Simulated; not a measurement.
# Mg_i (void) (+2) in a 72-atom cell of GaN (P6_3mc)

Wanted: the geometry of Mg_i (void) at charge +2 in GaN (P6_3mc), and the states that it brings. We take a cell of 72 host atoms with 1 Mg put in.

Calculated with an electronic-structure code; plane-wave PAW DFT, r2SCAN; relaxation and single points of a defect supercell at fixed charge in a uniform background.

## 1. The structure

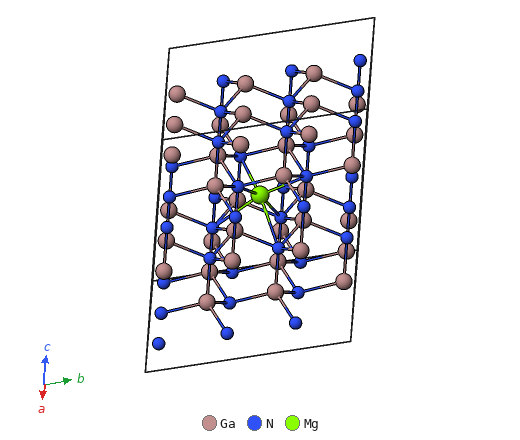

Start, viewed slightly off an axis; gallium pink, nitrogen blue, magnesium green. Bonds to atoms that aren't drawn are left out.

The cell holds 73 atoms: 36 Ga, 36 N and 1 Mg. Cell: a = 9.550 Å, b = 9.550 Å, c = 10.368 Å, α = 90.0°, β = 90.0°, γ = 120.0°. It derives from GaN (space group P6_3mc). Nearest the centre at fractional (0.667, 0.667, 0.094): Mg73 at 0.00 Å, N68 at 2.08 Å, Ga70 at 2.08 Å, N60 at 2.08 Å, Ga62 at 2.08 Å, N36 at 2.08 Å, Ga38 at 2.08 Å, N71 at 2.45 Å. The cell carries charge +2.

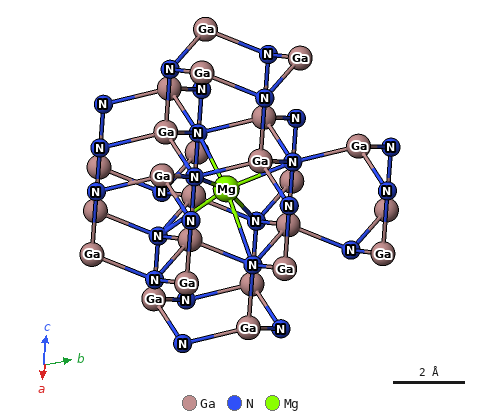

The atoms within 5 Å of the centre.

Structure file:

```xyz
73
Lattice="9.5498 0.0000 0.0000 -4.7749 8.2704 0.0000 0.0000 0.0000 10.3677" Properties=species:S:1:pos:R:3 pbc="T T T"
Ga    1.5916    0.9189    2.5873
Ga    0.0000    1.8379    5.1792
N     1.5916    0.9189    4.5405
N     0.0000    1.8379    1.9486
Ga    1.5916    0.9189    7.7711
Ga    0.0000    1.8379   10.3630
N     1.5916    0.9189    9.7243
N     0.0000    1.8379    7.1324
Ga    0.0000    3.6757    2.5873
Ga   -1.5916    4.5947    5.1792
N     0.0000    3.6757    4.5405
N    -1.5916    4.5947    1.9486
Ga    0.0000    3.6757    7.7711
Ga   -1.5916    4.5947   10.3630
N     0.0000    3.6757    9.7243
N    -1.5916    4.5947    7.1324
Ga   -1.5916    6.4325    2.5873
Ga   -3.1833    7.3515    5.1792
N    -1.5916    6.4325    4.5405
N    -3.1833    7.3515    1.9486
Ga   -1.5916    6.4325    7.7711
Ga   -3.1833    7.3515   10.3630
N    -1.5916    6.4325    9.7243
N    -3.1833    7.3515    7.1324
Ga    4.7749    0.9189    2.5873
Ga    3.1833    1.8379    5.1792
N     4.7749    0.9189    4.5405
N     3.1833    1.8379    1.9486
Ga    4.7749    0.9189    7.7711
Ga    3.1833    1.8379   10.3630
N     4.7749    0.9189    9.7243
N     3.1833    1.8379    7.1324
Ga    3.1833    3.6757    2.5873
Ga    1.5916    4.5947    5.1792
N     3.1833    3.6757    4.5405
N     1.5916    4.5947    1.9486
Ga    3.1833    3.6757    7.7711
Ga    1.5916    4.5947   10.3630
N     3.1833    3.6757    9.7243
N     1.5916    4.5947    7.1324
Ga    1.5916    6.4325    2.5873
Ga    0.0000    7.3515    5.1792
N     1.5916    6.4325    4.5405
N     0.0000    7.3515    1.9486
Ga    1.5916    6.4325    7.7711
Ga    0.0000    7.3515   10.3630
N     1.5916    6.4325    9.7243
N     0.0000    7.3515    7.1324
Ga    7.9582    0.9189    2.5873
Ga    6.3665    1.8379    5.1792
N     7.9582    0.9189    4.5405
N     6.3665    1.8379    1.9486
Ga    7.9582    0.9189    7.7711
Ga    6.3665    1.8379   10.3630
N     7.9582    0.9189    9.7243
N     6.3665    1.8379    7.1324
Ga    6.3665    3.6757    2.5873
Ga    4.7749    4.5947    5.1792
N     6.3665    3.6757    4.5405
N     4.7749    4.5947    1.9486
Ga    6.3665    3.6757    7.7711
Ga    4.7749    4.5947   10.3630
N     6.3665    3.6757    9.7243
N     4.7749    4.5947    7.1324
Ga    4.7749    6.4325    2.5873
Ga    3.1833    7.3515    5.1792
N     4.7749    6.4325    4.5405
N     3.1833    7.3515    1.9486
Ga    4.7749    6.4325    7.7711
Ga    3.1833    7.3515   10.3630
N     4.7749    6.4325    9.7243
N     3.1833    7.3515    7.1324
Mg    3.1833    5.5136    0.9720
```

Screening for the image-charge correction: ε∞ = (5.83, 5.83, 6.02), ε0 = (10.10, 10.10, 11.19), computed on the host (DFPT, PBEsol, on the r2SCAN cell), and a cell off the functional's own equilibrium shifts the ionic part.

The cell's shortest repeat is 9.5 Å.

## 2. Relaxation, r2SCAN

Random displacements of about 0.05 Å break the site symmetry at the start, so that the relaxation can reach a distorted minimum if there is one. Forces are taken at one point at (¼, ¼, ¼). The cell holds 2 electrons fewer than the neutral one, with a uniform background that keeps it neutral on the whole.

Contents of qp2.relax/input.yaml:

```yaml
crystal:
  lattice:
    - [9.54981763, 0.0, 0.0]
    - [-4.77490882, 8.27038467, 0.0]
    - [0.0, 0.0, 10.36766323]
  atoms:
    - { symbol: Ga, position: [0.22222222, 0.11111111, 0.24955312] }
    - { symbol: Ga, position: [0.11111111, 0.22222222, 0.49955312] }
    - { symbol: "N", position: [0.22222222, 0.11111111, 0.43794688] }
    - { symbol: "N", position: [0.11111111, 0.22222222, 0.18794688] }
    - { symbol: Ga, position: [0.22222222, 0.11111111, 0.74955312] }
    - { symbol: Ga, position: [0.11111111, 0.22222222, 0.99955312] }
    - { symbol: "N", position: [0.22222222, 0.11111111, 0.93794688] }
    - { symbol: "N", position: [0.11111111, 0.22222222, 0.68794688] }
    - { symbol: Ga, position: [0.22222222, 0.44444444, 0.24955312] }
    - { symbol: Ga, position: [0.11111111, 0.55555556, 0.49955312] }
    - { symbol: "N", position: [0.22222222, 0.44444444, 0.43794688] }
    - { symbol: "N", position: [0.11111111, 0.55555556, 0.18794688] }
    - { symbol: Ga, position: [0.22222222, 0.44444444, 0.74955312] }
    - { symbol: Ga, position: [0.11111111, 0.55555556, 0.99955312] }
    - { symbol: "N", position: [0.22222222, 0.44444444, 0.93794688] }
    - { symbol: "N", position: [0.11111111, 0.55555556, 0.68794688] }
    - { symbol: Ga, position: [0.22222222, 0.77777778, 0.24955312] }
    - { symbol: Ga, position: [0.11111111, 0.88888889, 0.49955312] }
    - { symbol: "N", position: [0.22222222, 0.77777778, 0.43794688] }
    - { symbol: "N", position: [0.11111111, 0.88888889, 0.18794688] }
    - { symbol: Ga, position: [0.22222222, 0.77777778, 0.74955312] }
    - { symbol: Ga, position: [0.11111111, 0.88888889, 0.99955312] }
    - { symbol: "N", position: [0.22222222, 0.77777778, 0.93794688] }
    - { symbol: "N", position: [0.11111111, 0.88888889, 0.68794688] }
    - { symbol: Ga, position: [0.55555556, 0.11111111, 0.24955312] }
    - { symbol: Ga, position: [0.44444444, 0.22222222, 0.49955312] }
    - { symbol: "N", position: [0.55555556, 0.11111111, 0.43794688] }
    - { symbol: "N", position: [0.44444444, 0.22222222, 0.18794688] }
    - { symbol: Ga, position: [0.55555556, 0.11111111, 0.74955312] }
    - { symbol: Ga, position: [0.44444444, 0.22222222, 0.99955312] }
    - { symbol: "N", position: [0.55555556, 0.11111111, 0.93794688] }
    - { symbol: "N", position: [0.44444444, 0.22222222, 0.68794688] }
    - { symbol: Ga, position: [0.55555556, 0.44444444, 0.24955312] }
    - { symbol: Ga, position: [0.44444444, 0.55555556, 0.49955312] }
    - { symbol: "N", position: [0.55555556, 0.44444444, 0.43794688] }
    - { symbol: "N", position: [0.44444444, 0.55555556, 0.18794688] }
    - { symbol: Ga, position: [0.55555556, 0.44444444, 0.74955312] }
    - { symbol: Ga, position: [0.44444444, 0.55555556, 0.99955312] }
    - { symbol: "N", position: [0.55555556, 0.44444444, 0.93794688] }
    - { symbol: "N", position: [0.44444444, 0.55555556, 0.68794688] }
    - { symbol: Ga, position: [0.55555556, 0.77777778, 0.24955312] }
    - { symbol: Ga, position: [0.44444444, 0.88888889, 0.49955312] }
    - { symbol: "N", position: [0.55555556, 0.77777778, 0.43794688] }
    - { symbol: "N", position: [0.44444444, 0.88888889, 0.18794688] }
    - { symbol: Ga, position: [0.55555556, 0.77777778, 0.74955312] }
    - { symbol: Ga, position: [0.44444444, 0.88888889, 0.99955312] }
    - { symbol: "N", position: [0.55555556, 0.77777778, 0.93794688] }
    - { symbol: "N", position: [0.44444444, 0.88888889, 0.68794688] }
    - { symbol: Ga, position: [0.88888889, 0.11111111, 0.24955312] }
    - { symbol: Ga, position: [0.77777778, 0.22222222, 0.49955312] }
    - { symbol: "N", position: [0.88888889, 0.11111111, 0.43794688] }
    - { symbol: "N", position: [0.77777778, 0.22222222, 0.18794688] }
    - { symbol: Ga, position: [0.88888889, 0.11111111, 0.74955312] }
    - { symbol: Ga, position: [0.77777778, 0.22222222, 0.99955312] }
    - { symbol: "N", position: [0.88888889, 0.11111111, 0.93794688] }
    - { symbol: "N", position: [0.77777778, 0.22222222, 0.68794688] }
    - { symbol: Ga, position: [0.88888889, 0.44444444, 0.24955312] }
    - { symbol: Ga, position: [0.77777778, 0.55555556, 0.49955312] }
    - { symbol: "N", position: [0.88888889, 0.44444444, 0.43794688] }
    - { symbol: "N", position: [0.77777778, 0.55555556, 0.18794688] }
    - { symbol: Ga, position: [0.88888889, 0.44444444, 0.74955312] }
    - { symbol: Ga, position: [0.77777778, 0.55555556, 0.99955312] }
    - { symbol: "N", position: [0.88888889, 0.44444444, 0.93794688] }
    - { symbol: "N", position: [0.77777778, 0.55555556, 0.68794688] }
    - { symbol: Ga, position: [0.88888889, 0.77777778, 0.24955312] }
    - { symbol: Ga, position: [0.77777778, 0.88888889, 0.49955312] }
    - { symbol: "N", position: [0.88888889, 0.77777778, 0.43794688] }
    - { symbol: "N", position: [0.77777778, 0.88888889, 0.18794688] }
    - { symbol: Ga, position: [0.88888889, 0.77777778, 0.74955312] }
    - { symbol: Ga, position: [0.77777778, 0.88888889, 0.99955312] }
    - { symbol: "N", position: [0.88888889, 0.77777778, 0.93794688] }
    - { symbol: "N", position: [0.77777778, 0.88888889, 0.68794688] }
    - { symbol: Mg, position: [0.666667, 0.666667, 0.09375] }
  host:
    repeats: [3, 3, 2]
    atoms:
      - { symbol: Ga, position: [0.66666667, 0.33333333, 0.49910624] }
      - { symbol: Ga, position: [0.33333333, 0.66666667, 0.99910624] }
      - { symbol: "N", position: [0.66666667, 0.33333333, 0.87589376] }
      - { symbol: "N", position: [0.33333333, 0.66666667, 0.37589376] }
total_charge: 2
basis:
  ecutwfc: 500
  xc_grid: 2
hamiltonian:
  xc: r2scan
  pseudopotentials: { kind: paw, paw: { folder: soft_1 } }
kpoints:
  mp_grid: { grid: [1, 1, 1], shift: [0.25, 0.25, 0.25] }
scf:
  occupations: { method: fixed }
  max_iter: 80
output:
  forces: true
  charged_corrections:
    epsilon: [5.83, 5.83, 6.02]
    static_epsilon: [10.1, 10.1, 11.19]
    defect_position: [0.666667, 0.666667, 0.09375]
relax:
  f_tol: 0.02
  max_steps: 80
  random_displacement: { amplitude: 0.05, seed: 1712 }
checkpoint:
  write: "../qp2.relax.run"
  compress: false
  write_wavefunctions: true
  write_every: 100000
```

Launch:

```
dft run input.yaml --threads 4 --pin off --max-ram 15073MiB --backend cpu --events-out ev --progress --plain --runs-dir out
```

Numbers of over 12 decimals in the logs are rounded to 6 here.

The log of the run:

```text
[... repeated set-up lines and file paths are left out, and long positions are rounded to six places ...]
Engine: dft, aarch64-unknown-linux-gnu
Pseudopotentials: kind: paw
Pseudopotential: Ga, paw, valence charge 13, recommended cutoff 500 eV (meta_gga), soft_1/Ga.paw
Pseudopotential: N, paw, valence charge 5, recommended cutoff 500 eV (meta_gga), soft_1/N.paw
Pseudopotential: Mg, paw, valence charge 10, recommended cutoff 500 eV (meta_gga), soft_1/Mg.paw
Functional definition: r2SCAN
  parameter k0 = 0.174
  parameter k1 = 0.065
  parameter a1 = 4.9479
  exchange = r2scan_x(k0 = k0, k1 = k1, a1 = a1)
  correlation = r2scan_c
Crystal: 73 atoms, lattice volume = 818.845 Å³
Basis set: ecut = 500 eV, 20899 PW (Γ), exchange–correlation on 144×144×160 points (8 copies of the dense FFT grid, shifted against one another)
Bands: 401, of which v1, the nominal top of the filled ones, is band 328 counted from 1 (327 counted from 0)
Symmetry: 1 space group operations
k-points: 1
Non-local potential: Ga, projectors of the file, l = 0: 2, l = 1: 2, l = 2: 3, l = 3: 1
Non-local potential: N, projectors of the file, l = 0: 2, l = 1: 2, l = 2: 1
Non-local potential: Mg, projectors of the file, l = 0: 3, l = 1: 2, l = 2: 1
PAW form: soft (Blöchl's): semilocal exchange-correlation on the pseudo side does not see the compensation charge
PAW frozen core: Ga, regenerated for the run's functional (the file was generated under x = pbe(κ = 0.804, μ = 0.219515), c = pbe(β = 0.066725))
PAW frozen core: N, regenerated for the run's functional (the file was generated under x = pbe(κ = 0.804, μ = 0.219515), c = pbe(β = 0.066725))
PAW frozen core: Mg, regenerated for the run's functional (the file was generated under x = pbe(κ = 0.804, μ = 0.219515), c = pbe(β = 0.066725))
PAW one-centre angular grid: Ga, 590 points (default); XC on 160 Gauss nodes
PAW one-centre angular grid: N, 302 points (default); XC on 160 Gauss nodes
PAW one-centre angular grid: Mg, 302 points (default); XC on 224 Gauss nodes
Initial density: superposition of atomic densities (chi_scale 0.1, normalization cell, long waves kept (reshape's long-wave potential 0.28 eV rms))
Initial wavefunctions: pseudopotential atomic-orbital guess
Functional: x = r2scan, c = r2scan; τ floored in thin density (d = 2e-4 eV/Å³)
SCF iter   1: F=—  HF=-152313.297525 eV  |F-HF|=—  |Δ(HF+E_count)|=         —  Δρ=1.23e-1  dr2=9.35e1  dr2_τ=9.86e0  ethr=3.10e-3  ⟨swp⟩=5.0  Hψ=1157  notcnv=0  defer=71
preconditioner: auto → Resta (q_TF=auto, 2.629 Å⁻¹)  ε∞=4.3  [insulator: Δε(μ)=3.627 eV  Ē_g=18.076 eV  n_scr=236 (ndim 8)  ℏωp=33.0 eV  f_vac=0.000  ε∞_Penn≈4.3]
SCF iter   2: F=—  HF=-152292.137470 eV  |F-HF|=—  |Δ(HF+E_count)|=    2.12e1  Δρ=5.42e-2  dr2=1.41e1  dr2_τ=1.25e0  ethr=3.10e-3  ⟨swp⟩=3.0  Hψ=769  notcnv=0  defer=71
SCF iter   3: F=—  HF=-152292.709725 eV  |F-HF|=—  |Δ(HF+E_count)|=   5.72e-1  Δρ=1.79e-2  dr2=2.16e0  dr2_τ=1.54e-1  ethr=2.15e-3  ⟨swp⟩=3.0  Hψ=447  notcnv=0  defer=71
SCF iter   4: F=—  HF=-152292.556843 eV  |F-HF|=—  |Δ(HF+E_count)|=   1.53e-1  Δρ=4.48e-3  dr2=1.02e-1  dr2_τ=5.70e-3  ethr=3.29e-4  ⟨swp⟩=3.0  Hψ=768  notcnv=0  defer=68
SCF iter   5: F=—  HF=-152292.618678 eV  |F-HF|=—  |Δ(HF+E_count)|=   6.18e-2  Δρ=1.85e-3  dr2=2.71e-2  dr2_τ=3.90e-3  ethr=1.55e-5  ⟨swp⟩=3.0  Hψ=662  notcnv=0  defer=71
SCF iter   6: F=—  HF=-152292.609526 eV  |F-HF|=—  |Δ(HF+E_count)|=   9.15e-3  Δρ=4.33e-4  dr2=1.51e-3  dr2_τ=7.45e-5  ethr=4.14e-6  ⟨swp⟩=3.0  Hψ=661  notcnv=0  defer=71
SCF iter   7: F=—  HF=-152292.609920 eV  |F-HF|=—  |Δ(HF+E_count)|=   3.94e-4  Δρ=1.54e-4  dr2=1.38e-4  dr2_τ=1.29e-5  ethr=2.31e-7  ⟨swp⟩=2.0  Hψ=731  notcnv=0  defer=71
SCF iter   8: F=—  HF=-152292.610050 eV  |F-HF|=—  |Δ(HF+E_count)|=   1.30e-4  Δρ=6.17e-5  dr2=2.69e-5  dr2_τ=2.35e-6  ethr=2.10e-8  ⟨swp⟩=2.0  Hψ=658  notcnv=0  defer=71
SCF iter   9: F=-152292.610056 eV  HF=-152292.610056 eV  |F-HF|=7.55e-7  |Δ(HF+E_count)|=   6.52e-6  Δρ=1.98e-5  dr2=3.04e-6  dr2_τ=2.70e-7  ethr=1.52e-9  ⟨swp⟩=4.0  Hψ=1282  notcnv=0
SCF 1 converged in 9 iterations: F = -152292.610056 eV  dr2 = 3.04e-6
  greatest PAW one-centre occupation: 1.000 electrons in one spin orbital (limit 2), on the Mg atom at site 72 (counted from 0), in its partial waves of l = 0
relax step   1: F+E_penalty+E_count = -152292.61005555 eV  Δ(F+E_penalty+E_count) = +0.000e0 eV  max|allowed force component| = 7.306e0 eV/Å  Δτ_max = 0.0000 Å  (9 SCF iters, dr2 threshold 1.00e-5 eV, accepted)
[...]
relax step   2: F+E_penalty+E_count = -152296.99595988 eV  Δ(F+E_penalty+E_count) = -4.386e0 eV  max|allowed force component| = 2.429e0 eV/Å  Δτ_max = 0.1950 Å  (7 SCF iters, dr2 threshold 1.00e-4 eV, accepted)
relax step   3: F+E_penalty+E_count = -152297.83325699 eV  Δ(F+E_penalty+E_count) = -8.373e-1 eV  max|allowed force component| = 4.412e-1 eV/Å  Δτ_max = 0.1222 Å  (6 SCF iters, dr2 threshold 1.00e-4 eV, accepted)
relax step   4: F+E_penalty+E_count = -152297.85531230 eV  Δ(F+E_penalty+E_count) = -2.206e-2 eV  max|allowed force component| = 1.279e-1 eV/Å  Δτ_max = 0.0484 Å  (5 SCF iters, dr2 threshold 1.22e-5 eV, accepted)
relax step   5: F+E_penalty+E_count = -152297.85847230 eV  Δ(F+E_penalty+E_count) = -3.160e-3 eV  max|allowed force component| = 3.628e-2 eV/Å  Δτ_max = 0.0178 Å  (6 SCF iters, dr2 threshold 1.02e-6 eV, accepted)
relax step   6: F+E_penalty+E_count = -152297.85808391 eV  Δ(F+E_penalty+E_count) = +3.884e-4 eV  max|allowed force component| = 2.739e-2 eV/Å  Δτ_max = 0.0058 Å  (6 SCF iters, rejected (line search))
[...]
relax step   7: F+E_penalty+E_count = -152297.85880765 eV  Δ(F+E_penalty+E_count) = -3.354e-4 eV  max|allowed force component| = 7.969e-3 eV/Å  Δτ_max = 0.0028 Å  (6 SCF iters, accepted)
NSCF: frozen V_eff on 1 k-points
the band table was solved once a step of the walk had ended and its energy, with any forces and stress, was formed, with the checks that follow a solve (1534 applications of the Hamiltonian). They found nothing against the state; [...]
iter 1 solved again at ethr=4.60e-12 eV; its pass at ethr=3.10e-3 eV (dr2=3.02e-8 eV) is discarded
SCF iter   1: F=—  HF=-152297.858808 eV  |F-HF|=—  |Δ(HF+E_count)|=         —  Δρ=2.33e-6  dr2=3.03e-8  dr2_τ=2.16e-9  ethr=4.60e-12  ⟨swp⟩=3.0  Hψ=1439  notcnv=0
SCF iter   2: F=-152297.858808 eV  HF=-152297.858808 eV  |F-HF|=1.16e-8  |Δ(HF+E_count)|=   1.38e-8  Δρ=1.34e-6  dr2=9.50e-9  dr2_τ=3.79e-10  ethr=4.60e-12  ⟨swp⟩=4.0  Hψ=1079  notcnv=0
SCF 8 converged in 2 iterations: F = -152297.858808 eV  dr2 = 9.50e-9
NSCF: frozen V_eff on 1 k-points
the band table was solved once a step of the walk had ended and its energy, with any forces and stress, was formed, with the checks that follow a solve (1128 applications of the Hamiltonian). They found nothing against the state; [...]
SCF converged after 2 iterations
Free energy (F): -152297.858808 eV
Harris-Foulkes:  -152297.858808 eV  (|F-HF|=1.16e-8)
Internal energy: -152297.858808 eV  (E = F + TS)
E sigma→0 (E₀):  -152297.858808 eV
Fermi energy:    9.357706 eV
--- Per-component energies (eV) ---
  E_band       = -750.314094
  E_kinetic    = 8712.792422
  E_local      = -52121.417761  (includes V_loc(G=0)·N_el)
  E_nonlocal   = -1717.751569
  E_hartree    = 32742.827495
  E_xc         = -4183.733893
  E_vxc        = -5059.212329  (∫ρ·V_xc dr)
  E_paw        = -77390.247963  (= ΣΔE_a)
  E_vpaw       = -16326.039928  (= ΣTr[D̂ρ^β])
  E_aug_tail   = 0.000953  (compensation charges beyond the density's cutoff)
  E_vtau       = 275.659290  (kinetic-family band-sum trace: ∫τ·v_τ [+ j·A + Jᵃ·Aᵃ] dr)
  E_ewald      = -58315.727598
  E_core_change = -24.600893  (= ΣΔE_core)
  E_smearing   = -0.000000  (= −TS)
  E_closure    = -0.000000  (closes the sum)
  E_deformation_potential = 36.779802  (in the stress; not in F)
  Σ components = -152297.858808   (vs F -152297.858808, Δ=0.00e0)
--- Forces (eV/Å), atoms counted from 1 ---
  atom   1  Ga     0.00067877    -0.00017752    -0.00008400
  atom   2  Ga    -0.00057916    -0.00059221     0.00032914
  [... 33 atoms left out ...]
  atom  36  N      0.00703482     0.00166775    -0.00076784
  [... 1 atom left out ...]
  atom  38  Ga     0.00342334    -0.00171075    -0.00360059
  [... 2 atoms left out ...]
  atom  41  Ga     0.00147922    -0.00044105    -0.00057892
  [... 18 atoms left out ...]
  atom  60  N     -0.00506984     0.00301800     0.00053477
  [... 1 atom left out ...]
  atom  62  Ga    -0.00153049     0.00025275    -0.00740430
  [... 2 atoms left out ...]
  atom  65  Ga    -0.00309029     0.00155324    -0.00005032
  [... 2 atoms left out ...]
  atom  68  N      0.00162573    -0.00794653     0.00021490
  [... 1 atom left out ...]
  atom  70  Ga     0.00126024    -0.00183143    -0.00341342
  atom  71  N     -0.00337748    -0.00205644     0.00628923
  [... 1 atom left out ...]
  atom  73  Mg    -0.00438574     0.00257004    -0.00285695
  max |Σ_I F_I| component: 1.57e-3 eV/Å
--- Charged-cell corrections in eV (Makov–Payne, q = +2.000 e, ε = [10.100, 10.100, 11.190]) ---
  F (periodic)     = -152297.858808  (uncorrected; the corrections below are reported, never added to it)
  E_corr1          = +0.839508  (monopole, q²α_M/2ε̄L, of the cell on which ε is isotropic)
  F Makov-Payne    = -152297.019300  (F + E_corr1; no measured alignment; for a localised charge, not one spread in a band: unchecked)
  no potential alignment in this run, which stands beside a crystal: run the host's input off dft write-host-input, and read the two finished runs by dft place-levels (neither reads a slab, a wire or a sheet, whose cell leaves a vacuum)
--- Band table (eV) ---
  k-point 0: bands = ["-67.8741", "-33.0180", "-32.9990", "-32.9977", [... 393 left out ...] "18.7492", "18.8876", "18.9747", "19.1127"]
--- Relaxed structure (7 steps of the walk, 6 accepted, 0 SCFs on fresh bases) ---
  F+E_penalty+E_count = -152297.85880765 eV   max|allowed force component| = 7.969e-3 eV/Å
  atoms:
    - { symbol: Ga, position: [0.222224, 0.110148, 0.251720] }
    - { symbol: Ga, position: [0.111004, 0.221415, 0.497746] }
    [... 33 atoms left out ...]
    - { symbol: N, position: [0.447442, 0.556485, 0.185850] }
    [... 1 atom left out ...]
    - { symbol: Ga, position: [0.420092, 0.543241, 0.986251] }
    [... 2 atoms left out ...]
    - { symbol: Ga, position: [0.549048, 0.783382, 0.259732] }
    [... 18 atoms left out ...]
    - { symbol: N, position: [0.775909, 0.556395, 0.185789] }
    [... 1 atom left out ...]
    - { symbol: Ga, position: [0.789178, 0.543171, 0.986029] }
    [... 2 atoms left out ...]
    - { symbol: Ga, position: [0.901632, 0.783420, 0.259758] }
    [... 2 atoms left out ...]
    - { symbol: N, position: [0.775944, 0.884954, 0.185845] }
    [... 1 atom left out ...]
    - { symbol: Ga, position: [0.789188, 0.912291, 0.986252] }
    - { symbol: N, position: [0.883317, 0.774734, 0.942777] }
    [... 1 atom left out ...]
    - { symbol: Mg, position: [0.666497, 0.665887, 0.097935] }
```

Wall time 4 min (4 threads of Arm Neoverse V1, shared host); peak memory 2.8 GiB; 15 min of CPU time.

[end of part 1 of 2]

[Logs are printed without paths, hosts, clocks, repeated set-up lines and the standing remarks that a program may print on its own settings, such as how far it seeks lower states.]

[Hosts, paths, dates, database ids (printed as entryN), source tags and the programs' standing remarks are cut or masked in the printed files.]

[A defect's name tells the site on which it was built; relaxed atoms can leave that site.]

[For some hosts the program warned that the k-mesh of the response run may be too coarse for force constants and the static dielectric constant; such warnings are not shown here.]
